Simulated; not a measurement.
# Molecular dynamics, with input and output: C2H8OSi2 (part 1 of 2)

System: C2H8OSi2.
Method: RKS PBE/def2-SVP.

The geometry comes from this level: PBE0-D4/def2-TZVP.

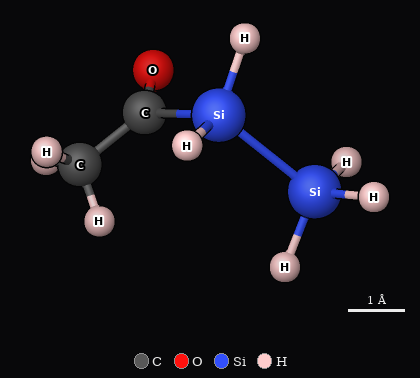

Figure 1. The starting structure (ball-and-stick view, seen at a tilt).

Input file
```yaml
crystal:
  periodic: [false, false, false]
  atoms:
    - {symbol: C, position_ang: [-2.085865, 0.282136, 0.462179]}
    - {symbol: C, position_ang: [-0.961819, 0.789996, -0.395290]}
    - {symbol: O, position_ang: [-1.140365, 1.197325, -1.518563]}
    - {symbol: Si, position_ang: [0.852329, 0.744208, 0.288756]}
    - {symbol: Si, position_ang: [1.844020, -1.226859, -0.490157]}
    - {symbol: H, position_ang: [-2.173817, 0.908048, 1.355793]}
    - {symbol: H, position_ang: [-1.859274, -0.730137, 0.812442]}
    - {symbol: H, position_ang: [-3.024629, 0.287833, -0.092803]}
    - {symbol: H, position_ang: [0.856838, 0.749295, 1.779503]}
    - {symbol: H, position_ang: [1.561117, 1.945359, -0.219337]}
    - {symbol: H, position_ang: [1.843035, -1.243555, -1.975754]}
    - {symbol: H, position_ang: [1.066092, -2.394827, 0.006351]}
    - {symbol: H, position_ang: [3.242739, -1.343521, 0.001781]}
basis:
  gaussian: {orbitals: def2-SVP}
hamiltonian: {xc: {name: PBE}}
md: {timestep: 1 fs, n_steps: 20, ensemble: nvt_langevin, temperature: 1000, initial_velocities: maxwell_boltzmann, friction: 0.01, seed: 377}
```

Machine: 4 threads of Arm Neoverse V2, 23 GiB of memory available, shared host.

Launched with:
```bash
dft run in.yaml --threads 4 --pin off --events-out ev --progress --plain --max-ram 10444MiB
```

What the program printed
```
Functional definition: PBE
  name "PBE"
  cite "Perdew, Burke & Ernzerhof, Phys. Rev. Lett. 77, 3865 (1996) doi:10.1103/PhysRevLett.77.3865"
  parent pbe
  parameter kappa = 0.804
  parameter beta = 0.06672455060314922
  exchange = pbe_x(kappa = kappa, mu = beta*pi^2/3)
  correlation = pbe_c(beta = beta)
1315 factors; their error is unknown
mean field evaluation 1: about -19977.1079 eV, gradient 5.6e1 eV
mean field evaluation 2: about -19944.6588 eV, gradient 1.3e2 eV
mean field evaluation 4: about -19984.3308 eV, gradient 1.0e1 eV
mean field evaluation 8: about -19984.5839 eV, gradient 3.5e-1 eV
mean field evaluation 16: about -19984.4913 eV, gradient 8.2e-4 eV
mean field -19984.49132331 eV, -734.4165101571 hartree, gradient 7.1e-5 eV, S^2 0.000000; 0 other end points of the search recorded, 0 dependent functions left out
the calculation of the forces begins
reference -19984.49136203 eV, -734.4165115799 hartree; 28, 28 occupied and 90, 90 virtual orbitals, 1315 factors
md step     0: t =     0.00 fs  T =   923.1 K  F+E_penalty+E_count = -19984.49132331 eV  E_kin = 1.551120 eV  (29 SCF iters)
these checks for a lower state are left out or cut short: starts, cluster_reference, orbital_swaps, neighbouring_geometries, increment
1315 factors; their error is unknown
mean field -19984.39166849 eV, -734.4128479099 hartree, gradient 2.3e-5 eV, S^2 0.000000; 0 other end points of the search recorded, 0 dependent functions left out
[... from here on the field's lines of each further geometry are left out, up to the last ...]
md step     1: t =     1.00 fs  T =   932.3 K  F+E_penalty+E_count = -19984.39166849 eV  E_kin = 1.566588 eV  (31 SCF iters)
md step     2: t =     2.00 fs  T =   779.1 K  F+E_penalty+E_count = -19984.09135444 eV  E_kin = 1.309102 eV  (30 SCF iters)
md step     3: t =     3.00 fs  T =   596.4 K  F+E_penalty+E_count = -19983.80052089 eV  E_kin = 1.002110 eV  (31 SCF iters)
md step     4: t =     4.00 fs  T =   543.5 K  F+E_penalty+E_count = -19983.66533005 eV  E_kin = 0.913236 eV  (30 SCF iters)
md step     5: t =     5.00 fs  T =   573.3 K  F+E_penalty+E_count = -19983.69217150 eV  E_kin = 0.963396 eV  (30 SCF iters)
md step     6: t =     6.00 fs  T =   637.5 K  F+E_penalty+E_count = -19983.79533042 eV  E_kin = 1.071181 eV  (30 SCF iters)
md step     7: t =     7.00 fs  T =   697.0 K  F+E_penalty+E_count = -19983.87043200 eV  E_kin = 1.171177 eV  (30 SCF iters)
md step     8: t =     8.00 fs  T =   688.0 K  F+E_penalty+E_count = -19983.82447600 eV  E_kin = 1.156146 eV  (30 SCF iters)
md step     9: t =     9.00 fs  T =   619.3 K  F+E_penalty+E_count = -19983.71018266 eV  E_kin = 1.040604 eV  (30 SCF iters)
md step    10: t =    10.00 fs  T =   653.5 K  F+E_penalty+E_count = -19983.73134485 eV  E_kin = 1.098183 eV  (30 SCF iters)
md step    11: t =    11.00 fs  T =   737.2 K  F+E_penalty+E_count = -19983.91111867 eV  E_kin = 1.238697 eV  (30 SCF iters)
md step    12: t =    12.00 fs  T =   824.5 K  F+E_penalty+E_count = -19984.00277611 eV  E_kin = 1.385517 eV  (30 SCF iters)
md step    13: t =    13.00 fs  T =   771.8 K  F+E_penalty+E_count = -19983.91354246 eV  E_kin = 1.296897 eV  (30 SCF iters)
md step    14: t =    14.00 fs  T =   665.5 K  F+E_penalty+E_count = -19983.75744661 eV  E_kin = 1.118279 eV  (30 SCF iters)
md step    15: t =    15.00 fs  T =   651.7 K  F+E_penalty+E_count = -19983.65529628 eV  E_kin = 1.095105 eV  (30 SCF iters)
md step    16: t =    16.00 fs  T =   626.0 K  F+E_penalty+E_count = -19983.63797235 eV  E_kin = 1.051861 eV  (30 SCF iters)
md step    17: t =    17.00 fs  T =   680.0 K  F+E_penalty+E_count = -19983.65323112 eV  E_kin = 1.142602 eV  (30 SCF iters)
md step    18: t =    18.00 fs  T =   665.1 K  F+E_penalty+E_count = -19983.62494700 eV  E_kin = 1.117671 eV  (30 SCF iters)
md step    19: t =    19.00 fs  T =   546.4 K  F+E_penalty+E_count = -19983.53946300 eV  E_kin = 0.918226 eV  (30 SCF iters)
the calculation of the forces begins
reference -19983.46530297 eV, -734.3788046050 hartree; 28, 28 occupied and 90, 90 virtual orbitals, 1315 factors
1315 factors; their error is unknown
mean field evaluation 192: about -19983.5597 eV, gradient 2.1e-1 eV
mean field -19983.46526404 eV, -734.3788031742 hartree, gradient 2.9e-5 eV, S^2 0.000000; 1 other end points of the search recorded, 0 dependent functions left out
the calculation of the forces begins
reference -19983.46530297 eV, -734.3788046050 hartree; 28, 28 occupied and 90, 90 virtual orbitals, 1315 factors
md step    20: t =    20.00 fs  T =   528.6 K  F+E_penalty+E_count = -19983.46526404 eV  E_kin = 0.888270 eV  (30 SCF iters)
```

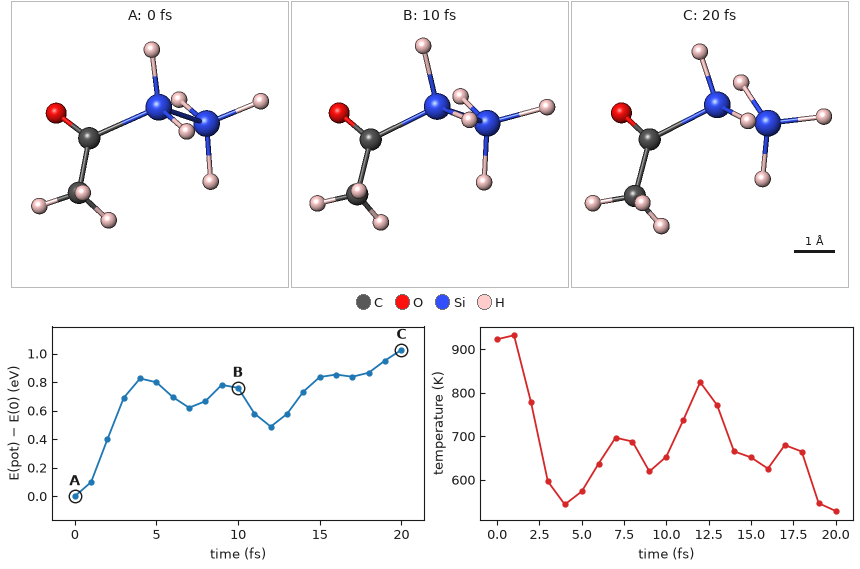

Figure 2. Frames of the molecular dynamics (ball-and-stick, seen at a tilt) above the curves, on which the letters mark them. The trajectory kept here has 21 frames over 20 fs. The temperature starts at 923 K, ranges from 529 to 932 K and averages 668 K over the second half. The potential energy ends 1.026 eV above its first value. After an unweighted best fit of the last frame on the first, the root-mean-square displacement is 0.28 Å.

```
Total energy: -19983.46530297 eV, -734.3788046050 hartree
Atom 0 at    -2.183317     0.321741     0.618090 Å, force     1.015189     2.522118    -1.971280 eV/Å
Atom 1 at    -1.002562     0.764523    -0.333414 Å, force    -0.623809    -0.386806    -0.051941 eV/Å
Atom 2 at    -1.120361     0.960594    -1.553785 Å, force    -0.442459    -0.292224     1.586212 eV/Å
Atom 3 at     0.851216     0.941465     0.251253 Å, force    -0.163484    -2.621098     0.341251 eV/Å
Atom 4 at     1.889180    -1.316993    -0.608845 Å, force    -1.183273     2.553475    -0.473556 eV/Å
Atom 5 at    -2.242213     0.826605     1.563119 Å, force     0.394028     1.918355     0.925852 eV/Å
Atom 6 at    -2.039243    -0.569221     1.132673 Å, force     0.335988    -3.289077     0.125287 eV/Å
Atom 7 at    -3.139607     0.516259     0.152303 Å, force    -0.785347    -0.555724    -0.575365 eV/Å
Atom 8 at     1.117443     1.202672     1.712506 Å, force    -0.006754    -0.018602     0.017289 eV/Å
Atom 9 at     1.245445     2.016597    -0.583655 Å, force     0.816293     1.315083    -0.864179 eV/Å
Atom 10 at     2.021529    -1.009599    -2.116680 Å, force    -0.016379    -0.461476     0.624513 eV/Å
Atom 11 at     1.017025    -2.421813    -0.220689 Å, force    -0.698325    -0.574882    -0.105902 eV/Å
Atom 12 at     3.121564    -1.614479     0.062041 Å, force     1.358331    -0.109142     0.421819 eV/Å
Dipole moment:    -0.001420    -0.149785     0.454088 e Å
```

Trajectory as extended XYZ (Å, eV, eV/Å), 16 of the 21 frames kept, from step=0 to step=20
```
13
Properties=species:S:1:pos:R:3:forces:R:3 step=0 time_fs=0.0 energy=-19984.49132 temperature=923.1
C    -2.0859    0.2821    0.4622    0.1629   0.0266  -0.0142
C    -0.9618    0.7900   -0.3953    0.0221  -0.2531   0.6694
O    -1.1404    1.1973   -1.5186   -0.1237   0.4481  -1.2198
Si    0.8523    0.7442    0.2888    0.0518  -0.1233   0.0063
Si    1.8440   -1.2269   -0.4902   -0.0372   0.1636   0.0827
H    -2.1738    0.9080    1.3558   -0.0691   0.2853   0.4685
H    -1.8593   -0.7301    0.8124    0.0885  -0.4992   0.2077
H    -3.0246    0.2878   -0.0928   -0.4780   0.0147  -0.3038
H     0.8568    0.7493    1.7795    0.0627  -0.0103   0.3415
H     1.5611    1.9454   -0.2193    0.1749   0.2518  -0.1085
H     1.8430   -1.2436   -1.9758   -0.0028  -0.0051  -0.3310
H     1.0661   -2.3948    0.0064   -0.1668  -0.2570   0.1039
H     3.2427   -1.3435    0.0018    0.3147  -0.0420   0.0973
13
Properties=species:S:1:pos:R:3:forces:R:3 step=1 time_fs=1.0 energy=-19984.39167 temperature=932.3
C    -2.0856    0.2885    0.4685   -0.3372  -0.3664   1.1419
C    -0.9630    0.7799   -0.3913    0.0287  -0.0979   0.4274
O    -1.1376    1.1857   -1.5186   -0.1139   0.3542  -1.0963
Si    0.8494    0.7554    0.2847   -0.1855  -0.7691   0.2246
Si    1.8474   -1.2303   -0.4896   -0.3881   0.4200  -0.7428
H    -2.1664    0.9827    1.3853   -0.0051  -0.9641  -0.7946
H    -1.8881   -0.7849    0.7872    0.0336   0.8277   0.1672
H    -3.0388    0.2560   -0.0931   -0.0509   0.2963  -0.0546
H     0.8815    0.8102    1.7704    0.0221  -0.1153   0.4309
H     1.5278    1.9403   -0.1912    0.5282   0.8491  -0.4760
H     1.8514   -1.2623   -2.0155    0.0066   0.0484   0.3443
H     1.0604   -2.3906   -0.0172   -0.2374  -0.3794   0.1939
H     3.2238   -1.3336    0.0021    0.6990  -0.1035   0.2343
13
Properties=species:S:1:pos:R:3:forces:R:3 step=3 time_fs=3.0 energy=-19983.80052 temperature=596.4
C    -2.0899    0.3011    0.4845   -1.1006  -0.8233   1.5444
C    -0.9614    0.7650   -0.3784   -0.2675   0.2295  -0.1884
O    -1.1315    1.1630   -1.5184   -0.0076   0.0903  -0.5869
Si    0.8436    0.7767    0.2774   -0.2892  -1.5913   0.7735
Si    1.8517   -1.2368   -0.4931   -0.7752   0.5635  -1.7527
H    -2.1587    1.1014    1.4222   -0.0200  -2.3284  -1.7866
H    -1.9468   -0.8565    0.7308    0.2004   2.1143   0.4779
H    -3.0648    0.2074   -0.0918    0.6121   0.8051   0.3083
H     0.9439    0.9223    1.7666   -0.0848  -0.3302   0.2903
H     1.4786    1.9566   -0.1491    0.9341   1.5996  -0.9841
H     1.8592   -1.2965   -2.0957    0.0416   0.1592   1.3361
H     1.0404   -2.4006   -0.0654   -0.1927  -0.3209   0.2498
H     3.2092   -1.3283    0.0116    0.9493  -0.1675   0.3183
13
Properties=species:S:1:pos:R:3:forces:R:3 step=4 time_fs=4.0 energy=-19983.66533 temperature=543.5
C    -2.0930    0.3057    0.4953   -1.2531  -0.7461   1.2580
C    -0.9603    0.7580   -0.3707   -0.4723   0.3719  -0.4783
O    -1.1296    1.1512   -1.5172    0.0569  -0.0398  -0.3039
Si    0.8404    0.7869    0.2753   -0.0069  -1.4580   0.8453
Si    1.8548   -1.2407   -0.4959   -0.7151   0.5110  -1.8764
H    -2.1626    1.1320    1.4188   -0.0212  -2.5244  -1.7478
H    -1.9732   -0.8587    0.7109    0.3278   2.0814   0.7136
H    -3.0702    0.1987   -0.0851    0.6975   0.9509   0.3227
H     0.9732    0.9647    1.7672   -0.1341  -0.4111   0.1837
H     1.4596    1.9883   -0.1434    0.8223   1.4096  -0.9872
H     1.8559   -1.3116   -2.1249    0.0793   0.2045   1.6035
H     1.0269   -2.4108   -0.0870   -0.0994  -0.1847   0.2425
H     3.2193   -1.3374    0.0218    0.7184  -0.1653   0.2243
13
Properties=species:S:1:pos:R:3:forces:R:3 step=5 time_fs=5.0 energy=-19983.69217 temperature=573.3
C    -2.0976    0.3084    0.5068   -1.2141  -0.4979   0.7155
C    -0.9611    0.7520   -0.3645   -0.6320   0.4372  -0.6514
O    -1.1285    1.1394   -1.5162    0.0961  -0.1282  -0.1105
Si    0.8375    0.7963    0.2735    0.4438  -0.9344   0.8056
Si    1.8580   -1.2455   -0.5002   -0.5607   0.4185  -1.8004
H    -2.1634    1.1411    1.3980   -0.0665  -2.4459  -1.4238
H    -1.9977   -0.8422    0.6956    0.4642   1.6786   0.9718
H    -3.0694    0.1963   -0.0790    0.6287   1.0453   0.2678
H     1.0026    1.0037    1.7696   -0.1842  -0.4829   0.0367
H     1.4445    2.0367   -0.1481    0.5285   0.8314  -0.8375
H     1.8528   -1.3220   -2.1422    0.1093   0.2284   1.7244
H     1.0141   -2.4230   -0.1022    0.0115  -0.0137   0.2123
H     3.2365   -1.3569    0.0302    0.3754  -0.1364   0.0895
```

The run behind this (13 atoms in its input) took 21 s of wall time on 4 threads of Arm Neoverse V2. The machine was shared, so the time is rough. The program was a development build.
